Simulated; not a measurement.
# Relaxation around Hf on the Zn site in KZnF₃

Hf on the Zn site in KZnF₃, a crystal with space group Pm3̄m: neutral, in a supercell of 40 atoms. The atoms were relaxed with PBEsol.

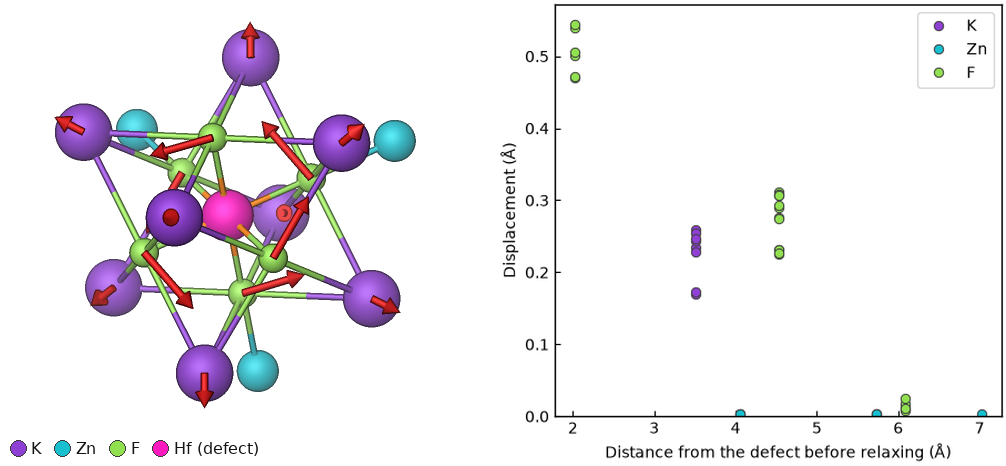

Left: the surroundings of the defect before relaxing, with arrows 3 times as long as the displacements. Right: how far each other atom moves.

The nearest neighbours of the Hf atom are six F. Their distance from it shrinks from 2.03 to 1.99 Å on average. Most of their motion is sideways. The largest displacement of another atom is 0.54 Å; beyond 4.1 Å, half the shortest distance between a defect and its periodic image, no atom moves by more than 0.32 Å.

Measured cost: 1.8 min on 2 threads of Arm Neoverse V2, shared host (relaxation of atoms, PBEsol, K8HfZn7F24, 40 atoms, k-mesh 1×1×1, cutoff 420 eV).
